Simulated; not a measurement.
# Si_i (8-fold void) (+3) in a 72-atom cell of SiO2 (P3_221)

Wanted: the geometry of Si_i (8-fold void) at charge +3 in SiO2 (P3_221), and the states that it brings. We take a cell of 72 host atoms with 1 Si put in.

Method: plane-wave PAW DFT, PBEsol; relaxation and single points of a defect supercell at fixed charge in a uniform background.

### 1. The starting structure

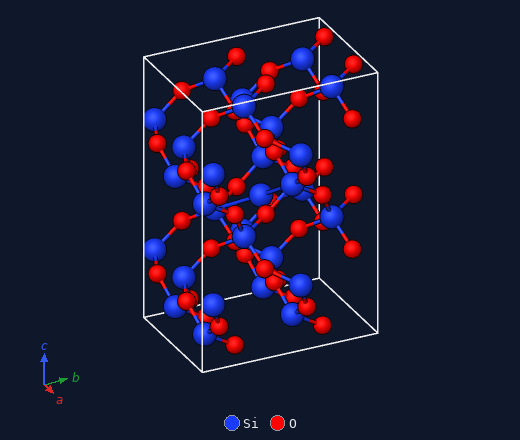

The cell as given, slightly off an axis (silicon blue, oxygen red). Some periodic images of atoms are drawn too.

The cell holds 73 atoms: 25 Si and 48 O. Its edges and angles: a = 9.896 Å, b = 9.896 Å, c = 10.882 Å, α = 90.0°, β = 90.0°, γ = 120.0°. It derives from SiO2 (space group P3_221). Nearest the centre at fractional (1.000, 0.174, 0.417): Si73 at 0.00 Å, O53 at 2.28 Å, O4 at 2.28 Å, O59 at 2.28 Å, O7 at 2.28 Å, O15 at 2.39 Å, O45 at 2.39 Å, Si11 at 2.48 Å. The cell carries charge +3.

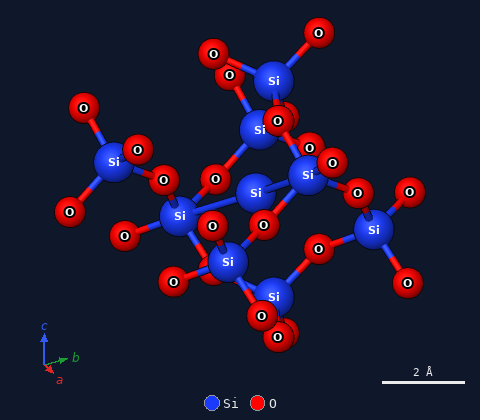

The atoms within 5 Å of the centre.

The host's dielectric constants go in as inputs: (2.49, 2.49, 2.52) for the electrons alone, (4.62, 4.62, 4.85) with the ions, from a response run on this crystal (DFPT, PBEsol) at that run's own cell.

The cell's shortest repeat is 9.9 Å.

The total moment is held at 1 μB.

### 2. Relaxing the atoms, PBEsol

Random displacements of about 0.05 Å break the site symmetry at the start, so that the relaxation can reach a distorted minimum if there is one. Forces are taken at one point at (¼, ¼, ¼). The cell holds 3 electrons fewer than the neutral one, with a uniform background that keeps it neutral on the whole. The electron count is odd, so at least one spin is unpaired; this run locks the moment at 1 μB.

qp3_M1.relax/input.yaml

```yaml
crystal:
  lattice:
    - [9.89597334, 0.0, 0.0]
    - [-4.94798667, 8.57016431, 0.0]
    - [0.0, 0.0, 10.88247842]
  atoms:
    - { symbol: Si, position: [0.0, 0.23518716, 0.16666667] }
    - { symbol: Si, position: [0.26481284, 0.26481284, 0.0] }
    - { symbol: Si, position: [0.23518716, 0.0, 0.33333333] }
    - { symbol: O, position: [0.0728039, 0.36653248, 0.27390324] }
    - { symbol: O, position: [0.29372858, 0.4271961, 0.44056991] }
    - { symbol: O, position: [0.13346752, 0.20627142, 0.10723658] }
    - { symbol: O, position: [0.20627142, 0.13346752, 0.39276342] }
    - { symbol: O, position: [0.4271961, 0.29372858, 0.05943009] }
    - { symbol: O, position: [0.36653248, 0.0728039, 0.22609676] }
    - { symbol: Si, position: [0.0, 0.23518716, 0.66666667] }
    - { symbol: Si, position: [0.26481284, 0.26481284, 0.5] }
    - { symbol: Si, position: [0.23518716, 0.0, 0.83333333] }
    - { symbol: O, position: [0.0728039, 0.36653248, 0.77390324] }
    - { symbol: O, position: [0.29372858, 0.4271961, 0.94056991] }
    - { symbol: O, position: [0.13346752, 0.20627142, 0.60723658] }
    - { symbol: O, position: [0.20627142, 0.13346752, 0.89276342] }
    - { symbol: O, position: [0.4271961, 0.29372858, 0.55943009] }
    - { symbol: O, position: [0.36653248, 0.0728039, 0.72609676] }
    - { symbol: Si, position: [0.0, 0.73518716, 0.16666667] }
    - { symbol: Si, position: [0.26481284, 0.76481284, 0.0] }
    - { symbol: Si, position: [0.23518716, 0.5, 0.33333333] }
    - { symbol: O, position: [0.0728039, 0.86653248, 0.27390324] }
    - { symbol: O, position: [0.29372858, 0.9271961, 0.44056991] }
    - { symbol: O, position: [0.13346752, 0.70627142, 0.10723658] }
    - { symbol: O, position: [0.20627142, 0.63346752, 0.39276342] }
    - { symbol: O, position: [0.4271961, 0.79372858, 0.05943009] }
    - { symbol: O, position: [0.36653248, 0.5728039, 0.22609676] }
    - { symbol: Si, position: [0.0, 0.73518716, 0.66666667] }
    - { symbol: Si, position: [0.26481284, 0.76481284, 0.5] }
    - { symbol: Si, position: [0.23518716, 0.5, 0.83333333] }
    - { symbol: O, position: [0.0728039, 0.86653248, 0.77390324] }
    - { symbol: O, position: [0.29372858, 0.9271961, 0.94056991] }
    - { symbol: O, position: [0.13346752, 0.70627142, 0.60723658] }
    - { symbol: O, position: [0.20627142, 0.63346752, 0.89276342] }
    - { symbol: O, position: [0.4271961, 0.79372858, 0.55943009] }
    - { symbol: O, position: [0.36653248, 0.5728039, 0.72609676] }
    - { symbol: Si, position: [0.5, 0.23518716, 0.16666667] }
    - { symbol: Si, position: [0.76481284, 0.26481284, 0.0] }
    - { symbol: Si, position: [0.73518716, 0.0, 0.33333333] }
    - { symbol: O, position: [0.5728039, 0.36653248, 0.27390324] }
    - { symbol: O, position: [0.79372858, 0.4271961, 0.44056991] }
    - { symbol: O, position: [0.63346752, 0.20627142, 0.10723658] }
    - { symbol: O, position: [0.70627142, 0.13346752, 0.39276342] }
    - { symbol: O, position: [0.9271961, 0.29372858, 0.05943009] }
    - { symbol: O, position: [0.86653248, 0.0728039, 0.22609676] }
    - { symbol: Si, position: [0.5, 0.23518716, 0.66666667] }
    - { symbol: Si, position: [0.76481284, 0.26481284, 0.5] }
    - { symbol: Si, position: [0.73518716, 0.0, 0.83333333] }
    - { symbol: O, position: [0.5728039, 0.36653248, 0.77390324] }
    - { symbol: O, position: [0.79372858, 0.4271961, 0.94056991] }
    - { symbol: O, position: [0.63346752, 0.20627142, 0.60723658] }
    - { symbol: O, position: [0.70627142, 0.13346752, 0.89276342] }
    - { symbol: O, position: [0.9271961, 0.29372858, 0.55943009] }
    - { symbol: O, position: [0.86653248, 0.0728039, 0.72609676] }
    - { symbol: Si, position: [0.5, 0.73518716, 0.16666667] }
    - { symbol: Si, position: [0.76481284, 0.76481284, 0.0] }
    - { symbol: Si, position: [0.73518716, 0.5, 0.33333333] }
    - { symbol: O, position: [0.5728039, 0.86653248, 0.27390324] }
    - { symbol: O, position: [0.79372858, 0.9271961, 0.44056991] }
    - { symbol: O, position: [0.63346752, 0.70627142, 0.10723658] }
    - { symbol: O, position: [0.70627142, 0.63346752, 0.39276342] }
    - { symbol: O, position: [0.9271961, 0.79372858, 0.05943009] }
    - { symbol: O, position: [0.86653248, 0.5728039, 0.22609676] }
    - { symbol: Si, position: [0.5, 0.73518716, 0.66666667] }
    - { symbol: Si, position: [0.76481284, 0.76481284, 0.5] }
    - { symbol: Si, position: [0.73518716, 0.5, 0.83333333] }
    - { symbol: O, position: [0.5728039, 0.86653248, 0.77390324] }
    - { symbol: O, position: [0.79372858, 0.9271961, 0.94056991] }
    - { symbol: O, position: [0.63346752, 0.70627142, 0.60723658] }
    - { symbol: O, position: [0.70627142, 0.63346752, 0.89276342] }
    - { symbol: O, position: [0.9271961, 0.79372858, 0.55943009] }
    - { symbol: O, position: [0.86653248, 0.5728039, 0.72609676] }
    - { symbol: Si, position: [1.0, 0.173757, 0.416667] }
  host:
    repeats: [2, 2, 2]
    atoms:
      - { symbol: Si, position: [0.0, 0.47037431, 0.33333333] }
      - { symbol: Si, position: [0.52962569, 0.52962569, 0.0] }
      # ... 7 more atoms of the perfect host
total_charge: 3
basis:
  ecutwfc: 420
  xc_grid: 2
hamiltonian:
  xc: pbesol
kpoints:
  mp_grid: { grid: [1, 1, 1], shift: [0.25, 0.25, 0.25] }
magnetization:
  spin_polarized: true
  initial_magnetization: 1
  spin_locking: { lock_magnetization: hard }
scf:
  occupations: { method: fixed }
  max_iter: 100
output:
  forces: true
  charged_corrections:
    epsilon: [2.49, 2.49, 2.52]
    static_epsilon: [4.62, 4.62, 4.85]
    defect_position: [1.0, 0.173757, 0.416667]
relax:
  f_tol: 0.02
  max_steps: 80
  random_displacement: { amplitude: 0.05, seed: 2110 }
checkpoint:
  write: "../qp3_M1.relax.run"
  compress: false
  write_wavefunctions: true
  write_every: 100000
```

Command:

```
$ dft run input.yaml --threads 8 --pin off --max-ram 22609MiB --backend cpu --events-out ev --progress --plain --runs-dir out
```

Numbers of over 12 decimals in the logs are rounded to 6 here.

Log:

```text
[... repeated set-up lines and file paths are left out, and long positions are rounded to six places ...]
Engine: dft, aarch64-unknown-linux-gnu
Pseudopotentials: kind: paw
Pseudopotential: Si, paw, valence charge 4, recommended cutoff 420 eV (normal), Si.paw
Pseudopotential: O, paw, valence charge 6, recommended cutoff 420 eV (normal), O.paw
Functional definition: PBEsol
  exchange = pbesol_x
  correlation = pbesol_c
Crystal: 73 atoms, lattice volume = 922.944 Å³
Basis set: ecut = 420 eV, 18049 PW (Γ), exchange–correlation on 144×144×150 points (8 copies of the dense FFT grid, shifted against one another)
Bands: 266, of which v1, the nominal top of the filled ones, is band 193 counted from 1 (192 counted from 0)
Symmetry: 1 space group operations
k-points: 1
Non-local potential: Si, projectors of the file, l = 0: 2, l = 1: 2, l = 2: 2
Non-local potential: O, projectors of the file, l = 0: 2, l = 1: 2, l = 2: 1
PAW form: soft (Blöchl's): semilocal exchange-correlation on the pseudo side does not see the compensation charge
PAW frozen core: Si, regenerated for the run's functional, and the local potential with it (the file was generated under x = pbe(κ = 0.804, μ = 0.219515), c = pbe(β = 0.066725))
PAW frozen core: O, regenerated for the run's functional, and the local potential with it (the file was generated under x = pbe(κ = 0.804, μ = 0.219515), c = pbe(β = 0.066725))
PAW one-centre angular grid: Si, 110 points (default); XC on 64 Gauss nodes
PAW one-centre angular grid: O, 110 points (default); XC on 64 Gauss nodes
Initial density: superposition of atomic densities (chi_scale 0.1, normalization cell, long waves kept (reshape's long-wave potential 0.32 eV rms))
Starting moments: Σ|m| = 1 μB on 73 of 73 sites
Initial wavefunctions: pseudopotential atomic-orbital guess
Functional: x = pbesol(κ = 0.804, μ = 0.123457), c = pbesol(β = 0.046)
SCF iter   1: F=—  HF=-42591.484078 eV  |F-HF|=—  |Δ(HF+E_count)|=         —  Δρ=6.72e-2 (↑6.64e-2 ↓6.72e-2)  dr2=1.56e2  dr2_m=1.24e-1  M=1.000 μB ∫|m|=1.040 μB  β_m=0.30  ethr=3.10e-3  ⟨swp⟩=4.0  Hψ=1734  notcnv=0  defer=140
preconditioner: auto → Resta (q_TF=auto, 2.358 Å⁻¹)  ε∞=2.8  [insulator: Δε(μ)=1.271 eV  Ē_g=17.755 eV  n_scr=212 (ndim 8)  ℏωp=24.0 eV  f_vac=0.005  ε∞_Penn≈2.8]
spin=Collinear: Resta preconditioning applied to the charge; magnetization (m = ρ↑ − ρ↓) channel mixes plain (no charge-response kernel on spin).
SCF iter   2: F=—  HF=-42553.467371 eV  |F-HF|=—  |Δ(HF+E_count)|=    3.80e1  Δρ=3.14e-2 (↑2.98e-2 ↓3.14e-2)  dr2=3.17e1  dr2_m=3.14e-1  M=1.000 μB ∫|m|=1.049 μB  β_m=0.40  ethr=3.10e-3  ⟨swp⟩=3.0  Hψ=946  notcnv=0  defer=142
SCF iter   3: F=—  HF=-42546.847846 eV  |F-HF|=—  |Δ(HF+E_count)|=    6.62e0  Δρ=1.98e-2 (↑1.45e-2 ↓1.98e-2)  dr2=7.18e0  dr2_m=2.70e-1  M=1.000 μB ∫|m|=1.130 μB  β_m=0.44  ethr=3.10e-3  ⟨swp⟩=3.0  Hψ=816  notcnv=0  defer=142
SCF iter   4: F=—  HF=-42545.963867 eV  |F-HF|=—  |Δ(HF+E_count)|=   8.84e-1  Δρ=1.17e-2 (↑8.53e-3 ↓1.17e-2)  dr2=2.65e0  dr2_m=1.20e-1  M=1.000 μB ∫|m|=1.104 μB  β_m=0.52  ethr=1.86e-3  ⟨swp⟩=2.0  Hψ=773  notcnv=0  defer=141
SCF iter   5: F=—  HF=-42545.957364 eV  |F-HF|=—  |Δ(HF+E_count)|=   6.50e-3  Δρ=8.81e-3 (↑4.78e-3 ↓8.81e-3)  dr2=1.55e0  dr2_m=7.19e-2  M=1.000 μB ∫|m|=1.112 μB  β_m=0.47  ethr=6.90e-4  ⟨swp⟩=2.0  Hψ=768  notcnv=0  defer=143
SCF iter   6: F=—  HF=-42545.885865 eV  |F-HF|=—  |Δ(HF+E_count)|=   7.15e-2  Δρ=9.79e-3 (↑1.43e-3 ↓9.79e-3)  dr2=1.52e0  dr2_m=1.77e-1  M=1.000 μB ∫|m|=1.149 μB  β_m=0.54  ethr=4.03e-4  ⟨swp⟩=2.5  Hψ=688  notcnv=0  defer=140
SCF iter   7: F=—  HF=-42545.871231 eV  |F-HF|=—  |Δ(HF+E_count)|=   1.46e-2  Δρ=7.52e-3 (↑1.05e-3 ↓7.52e-3)  dr2=9.44e-1  dr2_m=1.08e-1  M=1.000 μB ∫|m|=1.132 μB  β_m=0.43  ethr=3.94e-4  ⟨swp⟩=2.5  Hψ=568  notcnv=0  defer=140
SCF iter   8: F=—  HF=-42545.849718 eV  |F-HF|=—  |Δ(HF+E_count)|=   2.15e-2  Δρ=6.87e-3 (↑7.66e-4 ↓6.87e-3)  dr2=7.17e-1  dr2_m=9.55e-2  M=1.000 μB ∫|m|=1.132 μB  β_m=0.34  ethr=2.45e-4  ⟨swp⟩=1.0  Hψ=393  notcnv=0  defer=140
SCF iter   9: F=—  HF=-42545.831719 eV  |F-HF|=—  |Δ(HF+E_count)|=   1.80e-2  Δρ=5.68e-3 (↑7.00e-4 ↓5.68e-3)  dr2=5.00e-1  dr2_m=6.46e-2  M=1.000 μB ∫|m|=1.120 μB  β_m=0.30  ethr=1.86e-4  ⟨swp⟩=1.0  Hψ=470  notcnv=0  defer=139
SCF iter  10: F=—  HF=-42545.824562 eV  |F-HF|=—  |Δ(HF+E_count)|=   7.16e-3  Δρ=3.35e-3 (↑5.35e-4 ↓3.35e-3)  dr2=1.72e-1  dr2_m=2.32e-2  M=1.000 μB ∫|m|=1.113 μB  β_m=0.36  ethr=1.30e-4  ⟨swp⟩=1.0  Hψ=393  notcnv=0  defer=139
SCF iter  11: F=—  HF=-42545.822668 eV  |F-HF|=—  |Δ(HF+E_count)|=   1.89e-3  Δρ=3.07e-3 (↑4.16e-4 ↓3.07e-3)  dr2=1.41e-1  dr2_m=2.02e-2  M=1.000 μB ∫|m|=1.109 μB  β_m=0.43  ethr=4.47e-5  ⟨swp⟩=1.0  Hψ=393  notcnv=0  defer=140
SCF iter  12: F=—  HF=-42545.828365 eV  |F-HF|=—  |Δ(HF+E_count)|=   5.70e-3  Δρ=2.59e-3 (↑3.51e-4 ↓2.59e-3)  dr2=9.92e-2  dr2_m=1.32e-2  M=1.000 μB ∫|m|=1.105 μB  β_m=0.34  ethr=3.65e-5  ⟨swp⟩=1.5  Hψ=394  notcnv=0  defer=140
SCF iter  13: F=—  HF=-42545.827208 eV  |F-HF|=—  |Δ(HF+E_count)|=   1.16e-3  Δρ=2.86e-3 (↑1.66e-4 ↓2.86e-3)  dr2=1.24e-1  dr2_m=1.70e-2  M=1.000 μB ∫|m|=1.104 μB  β_m=0.59  ethr=2.58e-5  ⟨swp⟩=1.0  Hψ=471  notcnv=0  defer=140
[...]
relax step  14: F+E_penalty+E_count = -42551.51842754 eV  Δ(F+E_penalty+E_count) = -1.211e-3 eV  max|allowed force component| = 1.210e-1 eV/Å  Δτ_max = 0.0771 Å  (6 SCF iters, dr2 threshold 1.47e-5 eV, accepted)
relax step  15: F+E_penalty+E_count = -42551.11158006 eV  Δ(F+E_penalty+E_count) = +4.068e-1 eV  max|allowed force component| = 1.995e0 eV/Å  Δτ_max = 0.2000 Å  (7 SCF iters, dr2 threshold 1.18e-5 eV, rejected (line search))
relax step  16: F+E_penalty+E_count = -42551.52160509 eV  Δ(F+E_penalty+E_count) = -3.178e-3 eV  max|allowed force component| = 5.523e-2 eV/Å  Δτ_max = 0.0198 Å  (10 SCF iters, accepted)
relax step  17: F+E_penalty+E_count = -42551.52197177 eV  Δ(F+E_penalty+E_count) = -3.667e-4 eV  max|allowed force component| = 1.741e-2 eV/Å  Δτ_max = 0.0058 Å  (5 SCF iters, dr2 threshold 6.36e-7 eV, accepted)
relax step  18: F+E_penalty+E_count = -42551.52197195 eV  Δ(F+E_penalty+E_count) = -1.855e-7 eV  max|allowed force component| = 1.747e-2 eV/Å  Δτ_max = 0.0000 Å  (3 SCF iters, accepted)
[...]
relax step  19: F+E_penalty+E_count = -42551.52196792 eV  Δ(F+E_penalty+E_count) = +4.032e-6 eV  max|allowed force component| = 1.789e-2 eV/Å  Δτ_max = 0.0183 Å  (7 SCF iters, accepted)
NSCF: frozen V_eff on 1 k-points
the band table was solved once a step of the walk had ended and its energy, with any forces and stress, was formed, with the checks that follow a solve (2825 applications of the Hamiltonian). They found nothing against the state; [...]
SCF converged after 7 iterations
Stability checked in part: among states of this total moment the steps that led to this state did not find it unstable. No probe was made; neither looks for a lower state of another moment (fixed_total_moment; see scf.lower_state_search)
Magnetization: 1.0000 μB (193.0000 up, 192.0000 down)
Absolute magnetization: 1.0457 μB (∫|ρ↑−ρ↓|, with the PAW one-centre terms)
Spin contamination: 0.0019 ħ² per cell (⟨S²⟩ above its minimum at these occupations)
Per-site moments (μB) at R_I (Å): [(0.000150388, 0.659121), (-1.148970745227589e-5, 0.667086), (0.00103392, 0.655214), [... 70 left out ...]
Free energy (F): -42551.521968 eV
Harris-Foulkes:  -42551.521968 eV  (|F-HF|=1.27e-8)
Internal energy: -42551.521968 eV  (E = F + TS)
E sigma→0 (E₀):  -42551.521968 eV
Fermi energy:    4.108156 (↑ 4.108156, ↓ 2.699336) eV
--- Per-component energies (eV) ---
  E_band       = -1674.678045
  E_kinetic    = 9615.212892
  E_local      = -23612.176639  (includes V_loc(G=0)·N_el)
  E_nonlocal   = 2917.670368
  E_hartree    = 8447.080104
  E_xc         = -4863.243872
  E_vxc        = -5658.070853  (∫ρ·V_xc dr)
  E_paw        = -19833.522610  (= ΣΔE_a)
  E_vpaw       = -1831.594425  (= ΣTr[D̂ρ^β])
  E_aug_tail   = 0.123517  (compensation charges beyond the density's cutoff)
  E_ewald      = -15225.148564
  E_core_change = 2.482836  (= ΣΔE_core)
  E_smearing   = -0.000000  (= −TS)
  E_closure    = -0.000000  (closes the sum)
  E_deformation_potential = 35.902935  (in the stress; not in F)
  Σ components = -42551.521968   (vs F -42551.521968, Δ=0.00e0)
--- Forces (eV/Å), atoms counted from 1 ---
  atom   1  Si    -0.00745165     0.00917865    -0.00800135
  atom   2  Si    -0.00424598     0.00263205    -0.00901135
  [... 1 atom left out ...]
  atom   4  O      0.00430379    -0.00185807    -0.00267642
  atom   5  O      0.00493935     0.00101413     0.00432377
  [... 1 atom left out ...]
  atom   7  O      0.00299121    -0.00141154     0.00414621
  [... 3 atoms left out ...]
  atom  11  Si    -0.01312213    -0.00494743    -0.00737150
  [... 3 atoms left out ...]
  atom  15  O      0.00597656    -0.00242898    -0.00424934
  [... 23 atoms left out ...]
  atom  39  Si    -0.00385085    -0.00513112     0.00502174
  [... 5 atoms left out ...]
  atom  45  O      0.00229061     0.00276386    -0.00320637
  [... 7 atoms left out ...]
  atom  53  O     -0.01150495     0.00691057    -0.01641080
  [... 5 atoms left out ...]
  atom  59  O      0.00178187     0.00085977    -0.00183417
  [... 13 atoms left out ...]
  atom  73  Si     0.00438406     0.00451510     0.01111941
  max |Σ_I F_I| component: 2.29e-5 eV/Å
--- Charged-cell corrections in eV (Makov–Payne, q = +3.000 e, ε = [4.620, 4.620, 4.850]) ---
  F (periodic)     = -42551.521968  (uncorrected; the corrections below are reported, never added to it)
  E_corr1          = +4.026210  (monopole, q²α_M/2ε̄L, of the cell on which ε is isotropic)
  F Makov-Payne    = -42547.495758  (F + E_corr1; no measured alignment; for a localised charge, not one spread in a band: unchecked)
  no potential alignment in this run, which stands beside a crystal: run the host's input off dft write-host-input, and read the two finished runs by dft place-levels (neither reads a slab, a wire or a sheet, whose cell leaves a vacuum)
--- Band table (eV) ---
  k-point 0 ↑: bands = ["-18.5275", "-17.6821", "-17.1900", "-16.6422", [... 258 left out ...] "14.0531", "14.1133", "14.1714", "14.2059"]
  k-point 0 ↓: bands = ["-18.4473", "-17.5910", "-17.1193", "-16.6110", [... 258 left out ...] "14.0781", "14.1272", "14.1896", "14.2205"]
--- Relaxed structure (19 steps of the walk, 18 accepted, 0 SCFs on fresh bases) ---
  F+E_penalty+E_count = -42551.52196792 eV   max|allowed force component| = 1.789e-2 eV/Å
  atoms:
    - { symbol: Si, position: [0.000720, 0.244064, 0.160887] }
    - { symbol: Si, position: [0.262214, 0.267993, -0.005286] }
    [... 1 atom left out ...]
    - { symbol: O, position: [0.073830, 0.357883, 0.282186] }
    - { symbol: O, position: [0.303615, 0.427758, 0.439048] }
    [... 1 atom left out ...]
    - { symbol: O, position: [0.179861, 0.119476, 0.399278] }
    [... 3 atoms left out ...]
    - { symbol: Si, position: [0.283085, 0.273648, 0.500656] }
    [... 3 atoms left out ...]
    - { symbol: O, position: [0.105449, 0.187991, 0.579753] }
    [... 23 atoms left out ...]
    - { symbol: Si, position: [0.722206, -0.002987, 0.319748] }
    [... 5 atoms left out ...]
    - { symbol: O, position: [0.863359, 0.078132, 0.222228] }
    [... 7 atoms left out ...]
    - { symbol: O, position: [0.911575, 0.259265, 0.544081] }
    [... 5 atoms left out ...]
    - { symbol: O, position: [0.828198, 0.947229, 0.433382] }
    [... 13 atoms left out ...]
    - { symbol: Si, position: [1.001475, 0.123085, 0.435400] }
```

The job ended after 5.9 min (8 threads of Arm Neoverse V2, shared host; peak memory 2.8 GiB).

(Continued in part 2 of 2.)

[Logs are printed without paths, hosts, clocks, repeated set-up lines and the standing remarks that a program may print on its own settings, such as how far it seeks lower states.]

[Hosts, paths, dates, database ids (printed as entryN), source tags and the programs' standing remarks are cut or masked in the printed files.]

[A defect's name tells the site on which it was built; relaxed atoms can leave that site.]

[For some hosts the program warned that the k-mesh of the response run may be too coarse for force constants and the static dielectric constant; such warnings are not shown here.]
